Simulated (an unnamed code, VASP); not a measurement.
**Te2Au: VASP beside the unnamed code**

Aim: how closely do two programs agree when they are given the same cell, functional and k mesh? The cell comes out of the VASP series on this material, whose earlier steps may have relaxed, scaled or displaced it; both programs get it as it stands.

Method: plane waves, with VASP 6.6.1 beside it; relaxation of cell and atoms at PBEsol, in the unnamed code.

### Step 1. The structure

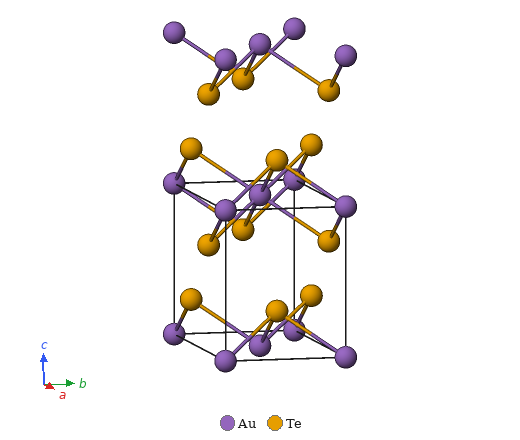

Start, viewed slightly off an axis; gold purple, tellurium orange. 1×1×2 cells are drawn. This picture shows the conventional cell, with its axes. Some periodic images of atoms are drawn too.

### Step 2. VASP: relaxation of cell and atoms, PBEsol

The relaxed volume is the usual yardstick between codes: its relative difference is about their pressure difference at one cell divided by the bulk modulus.

Lines of VASP's logs that name or quote its potential files are left out.

INCAR reads:

```
SYSTEM = Te2Au
PREC = Accurate
ENCUT = 520
EDIFF = 1E-07
NELM = 100
ISMEAR = 1
SIGMA = 0.15
LREAL = .FALSE.
ALGO = Normal
GGA = PS
NBANDS = 17
LASPH = .TRUE.
LORBIT = 11
LWAVE = .FALSE.
LCHARG = .FALSE.
KPAR = 4
IBRION = 2
NSW = 50
ISIF = 3
EDIFFG = -0.005
```

POSCAR reads:

```
Te2Au
1.0
    3.5940458712     -2.0756102918      0.0014486579
    3.5940458712      2.0756102918      0.0014486579
   -0.0009558021      0.0000000000      5.0927640787
Au Te
1 2
Direct
    0.0000000000      0.0000000000      0.0000000000
    0.3301126154      0.3301126154      0.7109408252
    0.6698873846      0.6698873846      0.2890591748
```

KPOINTS reads:

```
Automatic mesh
0
Gamma
12 12 10
0 0 0
```

PAW data sets: Au and Te (PBE family, release 64).

Started as:

```
$ mpirun -np 4 vasp_std
```

Numbers of over 12 decimals in the logs are rounded to 6 here.

The program printed:

```text
[banner, memory and clock lines left out]
running    4 mpi-ranks, on    1 nodes
 distrk:  each k-point on    1 cores,    4 groups
 distr:  one band on    1 cores,    1 groups

 POSCAR found type information on POSCAR AuTe
 POSCAR found :  2 types and       3 ions
|                                                                             |
|               ----> ADVICE to this user running VASP <----                  |
|                                                                             |
|     You enforced a specific xc type in the INCAR file but a different       |
|     [... a line on the potential file left out ...]
|     I HOPE YOU KNOW WHAT YOU ARE DOING!                                     |
|                                                                             |

 LDA part: xc-table for (Slater+PW92), standard interpolation
 POSCAR, INCAR and KPOINTS ok, starting setup
 FFT: planning ... GRIDC
 FFT: planning ... GRID_SOFT
 FFT: planning ... GRID
 WAVECAR not read
 entering main loop
       N       E                     dE             d eps       ncg     rms          rms(c)
DAV:   1     0.110537946067E+03    0.11054E+03   -0.96482E+03 13596   0.113E+03
DAV:   2    -0.749187503700E+01   -0.11803E+03   -0.11522E+03 16920   0.209E+02
DAV:   3    -0.119228967160E+02   -0.44310E+01   -0.43860E+01 15833   0.411E+01
DAV:   4    -0.119796688395E+02   -0.56772E-01   -0.56742E-01 18022   0.501E+00
DAV:   5    -0.119807271789E+02   -0.10583E-02   -0.10583E-02 16723   0.588E-01    0.143E+01
DAV:   6    -0.113617533098E+02    0.61897E+00   -0.44593E+00 13958   0.204E+01    0.105E+01
DAV:   7    -0.112947645715E+02    0.66989E-01   -0.39482E-01 13914   0.657E+00    0.459E+00
DAV:   8    -0.112870972985E+02    0.76673E-02   -0.41894E-02 14734   0.122E+00    0.114E+00
DAV:   9    -0.112845913698E+02    0.25059E-02   -0.88475E-03 15004   0.961E-01    0.405E-01
DAV:  10    -0.112845537653E+02    0.37605E-04   -0.77946E-04 16011   0.180E-01    0.978E-02
DAV:  11    -0.112845353178E+02    0.18447E-04   -0.76200E-05 16349   0.729E-02    0.399E-02
DAV:  12    -0.112845333785E+02    0.19393E-05   -0.19521E-05 16109   0.385E-02    0.231E-02
DAV:  13    -0.112845329597E+02    0.41877E-06   -0.11332E-06 14987   0.842E-03    0.107E-02
DAV:  14    -0.112845328731E+02    0.86629E-07   -0.35327E-07 12451   0.495E-03
   1 F= -.11284533E+02 E0= -.11284221E+02  d E =-.112845E+02
 curvature:   0.00 expect dE= 0.000E+00 dE for cont linesearch  0.000E+00
 trial: gam= 0.00000 g(F)=  0.176E-05 g(S)=  0.737E-05 ort = 0.000E+00 (trialstep = 0.100E+01)
 search vector abs. value=  0.914E-05
 reached required accuracy - stopping structural energy minimisation
```

OUTCAR, selected parts (step 2):

```text
ion  position               nearest neighbor table
   1  0.000  0.000  0.000-   2 2.79   3 2.79   3 2.82   3 2.82   2 2.82   2 2.82
   2  0.330  0.330  0.711-   1 2.79   1 2.82   1 2.82   3 3.20   3 3.20   3 3.25
   3  0.670  0.670  0.289-   1 2.79   1 2.82   1 2.82   2 3.20   2 3.20   2 3.25

  LATTYP: Found a base centered monoclinic cell.
 ALAT       =     7.1880923263
 B/A-ratio  =     0.5775135314
 C/A-ratio  =     0.7085001051
 COS(beta)  =    -0.0002153931

 Subroutine GETGRP returns: Found  4 space group operations
 (whereof  4 operations were pure point group operations)

The static configuration has the point symmetry C_2h.

 Found    398 irreducible k-points:

   k-points           NKPTS =    398   k-points in BZ     NKDIM =    398   number of bands    NBANDS=     17

   dimension x,y,z NGX =    32 NGY =   32 NGZ =   40
   dimension x,y,z NGXF=    64 NGYF=   64 NGZF=   80

   ENCUT  =  520.0 eV  38.22 Ry    6.18 a.u.   7.72  7.72  9.47*2*pi/ulx,y,z

   NELECT =      23.0000    total number of electrons

 k-points in reciprocal lattice and weights: Automatic mesh
   0.00000000  0.00000000  0.00000000       0.001
   0.08333333  0.00000000  0.00000000       0.003
   0.16666667  0.00000000  0.00000000       0.003
   0.25000000 -0.00000000  0.00000000       0.003
   0.33333333 -0.00000000  0.00000000       0.003
   0.41666667  0.00000000 -0.00000000       0.003
   0.50000000 -0.00000000  0.00000000       0.001
   0.08333333  0.08333333  0.00000000       0.001
   0.16666667  0.08333333  0.00000000       0.003
[...]
-0.41666667  0.41666667  0.50000000       0.001
   0.50000000  0.50000000  0.50000000       0.001

 average (electrostatic) potential at core
       1 -66.1276       2 -86.8805       3 -86.8805

 E-fermi :   7.9127

 k-point     1 :       0.0000    0.0000    0.0000
  band No.  band energies     occupation
    ...
      8       4.1981      2.00000
      9       7.4086      2.00002
     10       7.5117      2.00103
     11       7.5978      2.01143
     12       7.6726      2.04604
     13       8.9818     -0.00000
     14      10.9027     -0.00000
     15      11.0697      0.00000
     16      13.6649      0.00000
     17      13.8694      0.00000

 k-point     2 :       0.0833    0.0000    0.0000
  band No.  band energies     occupation
    ...
      7       3.2575      2.00000
      8       4.1619      2.00000
      9       6.4979      2.00000
     10       6.8530      2.00000
     11       7.5838      2.00817
     12       8.2401     -0.00849
     13       9.4613     -0.00000
     14      11.1726      0.00000
     15      11.3809      0.00000
     16      13.3903      0.00000
    ...

 k-point     3 :       0.1667    0.0000    0.0000
  band No.  band energies     occupation
    ...
      7       3.2340      2.00000
      8       4.0194      2.00000
      9       5.4163      2.00000
     10       6.1808      2.00000
     11       6.9996      2.00000
     12       8.8394     -0.00000
     13       9.7131     -0.00000
     14      11.6485      0.00000
     15      11.9118      0.00000
     16      13.4471      0.00000
    ...

  Total        0.0091171     -0.0009269     -0.0024653      0.0000000      0.0000000     -0.0135737
  in kB        0.1922439     -0.0195446     -0.0519842      0.0000000      0.0000000     -0.2862183
  external PRESSURE =       0.0402384 kB  Pullay stress =       0.0000000 kB

  energy-cutoff  :      520.00
  volume of cell :       75.98
      direct lattice vectors                 reciprocal lattice vectors
     3.594045871 -2.075610292  0.001448658     0.139118971 -0.240893005  0.000026110
     3.594045871  2.075610292  0.001448658     0.139118971  0.240893005  0.000026110
    -0.000955802  0.000000000  5.092764079    -0.000079146  0.000000000  0.196357009

 POSITION                                       TOTAL-FORCE (eV/Angst)
 -----------------------------------------------------------------------------------
      0.00000      0.00000      0.00000        -0.000000      0.000000      0.000000
      2.37220      0.00000      3.62161         0.004000      0.000000      0.001502
      4.81494      0.00000      1.47405        -0.004000      0.000000     -0.001502
 -----------------------------------------------------------------------------------
    total drift:                                0.000000      0.000000     -0.000000

  FREE ENERGIE OF THE ION-ELECTRON SYSTEM (eV)
  ---------------------------------------------------
  free  energy   TOTEN  =       -11.2845328731 eV

  energy  without entropy=      -11.2835960564  energy(sigma->0) =      -11.28422060

 reached required accuracy - stopping structural energy minimisation

 total charge
# of ion       s       p       d       tot
------------------------------------------
    1        0.614   0.409   8.672   9.694
    2        1.418   1.809   0.062   3.289
    3        1.418   1.809   0.062   3.289
--------------------------------------------------
tot          3.451   4.026   8.795  16.271

[... 3 further parts left out ...]
```

### Step 3. The unnamed code: relaxation of cell and atoms, PBEsol

The unnamed code runs on its default PAW (the set named soft_2) files.

The same cell, functional, mesh and smearing now go to the unnamed code, which takes its cutoff from its data sets.

input.yaml reads:

```yaml
crystal:
  lattice:
    - [3.5940458712, -2.0756102918, 0.0014486579]
    - [3.5940458712, 2.0756102918, 0.0014486579]
    - [-0.0009558021, 0.0, 5.0927640787]
  atoms:
    - { symbol: Au, position: [0.0, 0.0, 0.0] }
    - { symbol: Te, position: [0.3301126154, 0.3301126154, 0.7109408252] }
    - { symbol: Te, position: [0.6698873846, 0.6698873846, 0.2890591748] }
hamiltonian:
  xc: pbesol
  pseudopotentials: { kind: paw }
kpoints:
  mp_grid: { grid: [12, 12, 10] }
scf:
  occupations: { method: methfessel_paxton, width: 0.15 }
relax:
  f_tol: 0.01
  max_steps: 60
  cell: { stress_tol: 0.05 }
output:
  forces: true
  stress: true
  write_density: true
  write_potential: true
  elf: true
  volumetric_format: npy
```

Started as:

```
$ dft run input.yaml --threads 4 --pin off --max-ram 9216MiB --backend cpu --events-out ev --progress --plain --runs-dir out
```

The program printed:

```text
Engine: dft, x86_64-unknown-linux-gnu
Pseudopotentials: kind: paw
Pseudopotential: Au, paw, valence charge 19, recommended cutoff 420 eV (normal), Au.paw
Pseudopotential: Te, paw, valence charge 16, recommended cutoff 420 eV (normal), Te.paw
Functional definition: PBEsol
  exchange = pbesol_x
  correlation = pbesol_c
Crystal: 3 atoms, lattice volume = 75.982 Å³
Basis set: ecut = 420 eV, 1475 PW (Γ), exchange–correlation on 60×60×72 points (8 copies of the dense FFT grid, shifted against one another)
Bands: 31, of which v1, the nominal top of the filled ones, is band 26 counted from 1 (25 counted from 0)
Symmetry: 4 space group operations
Space group: C2/m (ITA 12), of the structure as read, at distance tolerance 4.2e-5 Å
k-points: 398 of 1440
Non-local potential: Au, projectors of the file, l = 0: 3, l = 1: 2, l = 2: 2, l = 3: 1
Non-local potential: Te, projectors of the file, l = 0: 2, l = 1: 2, l = 2: 2, l = 3: 2
PAW form: soft (Blöchl's): semilocal exchange-correlation on the pseudo side does not see the compensation charge
PAW frozen core: Au, regenerated for the run's functional, and the local potential with it (the file was generated under x = pbe(κ = 0.804, μ = 0.219515), c = pbe(β = 0.066725))
PAW frozen core: Te, regenerated for the run's functional, and the local potential with it (the file was generated under x = pbe(κ = 0.804, μ = 0.219515), c = pbe(β = 0.066725))
PAW one-centre angular grid: Au, 590 points (default); XC on 64 Gauss nodes
PAW one-centre angular grid: Te, 590 points (default); XC on 64 Gauss nodes
Initial density: superposition of atomic densities (neutral atoms: chi_scale 0, normalization atom), corrected by the library's trained network
Initial wavefunctions: pseudopotential atomic-orbital guess
Functional: x = pbesol(κ = 0.804, μ = 0.123457), c = pbesol(β = 0.046)
SCF iter   1: F=—  HF=-26810.421114 eV  |F-HF|=—  |Δ(HF+E_count)|=         —  Δρ=3.47e-3  dr2=8.96e-3  ethr=1.77e-3  ⟨swp⟩=6.3  Hψ=52051  notcnv=0
preconditioner: auto → LDOS  [metal: Δε(μ)=0.006 eV  Ē_g=9.514 eV  σ=0.150 eV  W_gap=0.03  n_scr=22 (ndim 8)  ℏωp=20.4 eV  f_vac=0.011  D(μ)=1.63/eV (n_scr^D=8)  β→1.0]
SCF iter   2: F=—  HF=-26810.419563 eV  |F-HF|=—  |Δ(HF+E_count)|=   1.55e-3  S|Δr|=    0.00e0  Δρ=2.16e-3  dr2=3.39e-3  ethr=1.76e-5  ⟨swp⟩=2.0  Hψ=25304  notcnv=0
preconditioner: auto → Kerker (q_TF=auto, 2.553 Å⁻¹)  [metal: Δε(μ)=0.006 eV  Ē_g=9.535 eV  σ=0.150 eV  W_gap=0.03  n_scr=22 (ndim 8)  ℏωp=20.4 eV  f_vac=0.007  D(μ)=1.64/eV (n_scr^D=8)  β→0.5]
SCF iter   3: F=—  HF=-26810.418027 eV  |F-HF|=—  |Δ(HF+E_count)|=   1.54e-3  S|Δr|=    0.00e0  Δρ=4.93e-4  dr2=1.89e-4  ethr=6.65e-6  ⟨swp⟩=2.1  Hψ=20626  notcnv=0
SCF iter   4: F=—  HF=-26810.418063 eV  |F-HF|=—  |Δ(HF+E_count)|=   3.56e-5  S|Δr|=    0.00e0  Δρ=1.26e-4  dr2=1.92e-5  ethr=3.71e-7  ⟨swp⟩=2.0  Hψ=20424  notcnv=0
SCF iter   5: F=—  HF=-26810.418063 eV  |F-HF|=—  |Δ(HF+E_count)|=   3.85e-7  S|Δr|=    0.00e0  Δρ=4.11e-5  dr2=2.48e-6  ethr=3.76e-8  ⟨swp⟩=2.0  Hψ=15873  notcnv=0
SCF iter   6: F=—  HF=-26810.418064 eV  |F-HF|=—  |Δ(HF+E_count)|=   1.52e-7  S|Δr|=    0.00e0  Δρ=1.50e-5  dr2=2.51e-7  ethr=4.86e-9  ⟨swp⟩=2.5  Hψ=18383  notcnv=0
SCF iter   7: F=-26810.418064 eV  HF=-26810.418064 eV  |F-HF|=2.06e-8  |Δ(HF+E_count)|=   1.00e-8  S|Δr|=    0.00e0  Δρ=6.02e-6  dr2=4.99e-8  ethr=1.96e-10  ⟨swp⟩=9.1  Hψ=77433  notcnv=0
SCF 1 converged in 7 iterations: F = -26810.418064 eV  dr2 = 4.99e-8
  greatest PAW one-centre occupation: 1.001 electrons in one spin orbital (limit 2), on the Au atom at site 0 (counted from 0), in its partial waves of l = 0
relax step   1: F+E_penalty+E_count = -26810.41806351 eV  Δ(F+E_penalty+E_count) = +0.000e0 eV  max|allowed force component| = 3.594e-3 eV/Å  Δτ_max = 0.0000 Å  P = +0.098 GPa  Ω = 75.982 Å³  (7 SCF iters, dr2 threshold 1.00e-7 eV, accepted)
[...]
relax step   2: F+E_penalty+E_count = -26810.41799746 eV  Δ(F+E_penalty+E_count) = +6.605e-5 eV  max|allowed force component| = 2.091e-3 eV/Å  Δτ_max = 0.0014 Å  P = -0.125 GPa  Ω = 76.194 Å³  energy of the carried Pulay correction = -5.205e-5 eV  (5 SCF iters, dr2 threshold 4.10e-8 eV, rejected (line search))
[...]
relax step   3: F+E_penalty+E_count = -26810.41807708 eV  Δ(F+E_penalty+E_count) = -1.358e-5 eV  max|allowed force component| = 2.587e-3 eV/Å  Δτ_max = 0.0006 Å  P = +0.003 GPa  Ω = 76.068 Å³  energy of the carried Pulay correction = -2.115e-5 eV  (8 SCF iters, accepted)
[...]
relax step   4: F+E_penalty+E_count = -26810.41809976 eV  Δ(F+E_penalty+E_count) = -2.268e-5 eV  max|allowed force component| = 2.588e-3 eV/Å  Δτ_max = 0.0000 Å  P = +0.003 GPa  Ω = 76.068 Å³  stress off target by 1.88e-2 GPa  SCF on the basis re-selected at this cell (its energy is not comparable with the rows above)  (3 SCF iters)
basis re-selected at this cell: Δ(F+E_penalty+E_count) = -2.268e-5 eV, ΔP = -0.000 GPa vs the last step (what re-selecting the basis moved, of the pressure what is left beyond the Pulay correction that the steps carried, after the strain that the cell walked since its last selection, with what the two solves' SCF thresholds leave and, on support functions, any second-order correction that the steps lacked; it is no m [...]
SCF converged after 3 iterations
Stability not checked: this state was not tested for a lower state beside it, because cold or Methfessel-Paxton smearing, or corrected tetrahedra, fill the levels in a way that the test cannot read (fill_not_monotonic; see scf.lower_state_search)
Free energy (F): -26810.418100 eV
Harris-Foulkes:  -26810.418100 eV  (|F-HF|=1.67e-10)
Internal energy: -26810.417050 eV  (E = F + TS)
E sigma→0 (E₀):  -26810.417837 eV
Entropy (-TS):   -0.001050 eV (-0.350 meV/atom)
Fermi energy:    12.902973 eV
--- Per-component energies (eV) ---
  E_band       = -768.120622
  E_kinetic    = 966.884440
  E_local      = -4525.538213  (includes V_loc(G=0)·N_el)
  E_nonlocal   = -539.813940
  E_hartree    = 2468.889147
  E_xc         = -474.452331
  E_vxc        = -484.436382  (∫ρ·V_xc dr)
  E_paw        = -18734.305623  (= ΣΔE_a)
  E_vpaw       = -1122.995715  (= ΣTr[D̂ρ^β])
  E_aug_tail   = 0.000908  (compensation charges beyond the density's cutoff)
  E_ewald      = -5973.140550
  E_core_change = 1.059109  (= ΣΔE_core)
  E_smearing   = -0.001050  (= −TS)
  E_closure    = -0.000000  (closes the sum)
  Σ components = -26810.418100   (vs F -26810.418100, Δ=0.00e0)
--- Forces (eV/Å), atoms counted from 1 ---
  atom   1  Au     0.00000000     0.00000000     0.00000000
  atom   2  Te     0.00258837     0.00000000     0.00003619
  atom   3  Te    -0.00258837    -0.00000000    -0.00003619
  max |Σ_I F_I| component: 0.00e0 eV/Å
--- Stress (GPa, compression-positive) ---
        0.011679      -0.000000      -0.012365
       -0.000000       0.000979      -0.000000
       -0.012365      -0.000000      -0.002633
  P = ⅓ Tr σ = 0.0033 GPa (0.033 kbar)
--- Band table (eV; the first three rows and the last of 398) ---
  k-point 0: bands = [... 22 lower, 12.3972, 12.5062, 12.5797, 12.6638, 13.9618, 15.8927, 16.0682, 18.6920, ... 1 higher]
  k-point 1: bands = [... 22 lower, 12.1343, 12.1450, 12.9669, 12.9780, 13.7612, 15.6357, 16.5319, 18.5975, ... 1 higher]
  k-point 2: bands = [... 22 lower, 11.8029, 11.8247, 13.1765, 13.4099, 13.4278, 15.6932, 17.0698, 18.3537, ... 1 higher]
  k-point 397: bands = [... 22 lower, 8.7256, 11.2012, 11.9411, 12.1451, 13.2742, 17.0113, 17.6578, 19.5662, ... 1 higher]
--- Relaxed structure (3 steps of the walk, 2 accepted, 1 SCFs on fresh bases) ---
  F+E_penalty+E_count = -26810.41809976 eV   max|allowed force component| = 2.588e-3 eV/Å   (the final SCF, on the basis selected at the relaxed cell)
  cell:  # Å, volume = 76.0684 Å³
    - [3.595556, -2.076797, 0.000865885]
    - [3.595556, 2.076797, 0.000865885]
    - [-0.00178228, -1.5796987886511536e-19, 5.093476]
  atoms:
    - { symbol: Au, position: [0, 0, 0] }
    - { symbol: Te, position: [0.330184, 0.330184, 0.711017] }
    - { symbol: Te, position: [0.669816, 0.669816, 0.288983] }
```

Run time: 29 s. Hardware: 4 threads of Intel Xeon Platinum 8488C (Sapphire Rapids), shared host; peak memory 0.99 GiB.

### Step 4. Comparison

Known differences besides the PAW data sets themselves: both relaxations stop at a tolerance, which leaves soft axes loose, and VASP keeps its plane-wave basis; the data sets hold 51 valence electrons in the unnamed code (default PAW (the set named soft_2) files) and 23 in VASP; the cutoff is 420 eV in the unnamed code and 520 eV in VASP; the unnamed code makes its cores anew for this functional, VASP keeps those of its PBE data sets; the unnamed code adds a Pulay correction to the stress that steers its cell, VASP none. Total energies have different zeros and are not compared.

Compared:

| quantity | unnamed code | VASP | difference |
| --- | --- | --- | --- |
| volume (Å³) | 76.07 | 75.98 | +0.11 % |
| edge a after relaxation, in the typed setting (Å) | 4.152 | 4.150 | +0.05 % |
| edge c after relaxation, in the typed setting (Å) | 5.093 | 5.093 | +0.01 % |

The walks stopped with 0.00 GPa left in the unnamed code and 0.00 GPa in VASP; each walk ends within a tolerance, so the volume difference is uncertain by about these residues over the bulk modulus, most in soft cells.

### Step 5. Summary of results

| Property | Result |
| --- | --- |
| difference in volume (relaxation of cell and atoms, PBEsol) | 0.11 % |

**Reading.** The difference in volume is 0.11 % (relaxation of cell and atoms, PBEsol), within the 1.2 % picked in this series as the mark of a large difference, as far as the stopping tolerances let one tell. How closely two codes agree says nothing of how well the functional describes the real material.

[Lines on the potential files, build, host, timing and source positions are cut from VASP's logs without a mark.]

[Logs are printed without paths, hosts, clocks, repeated set-up lines and the standing remarks that a program may print on its own settings, such as how far it seeks lower states.]

[Hosts, paths, dates, database ids (printed as entryN), source tags and the programs' standing remarks are cut or masked in the printed files.]
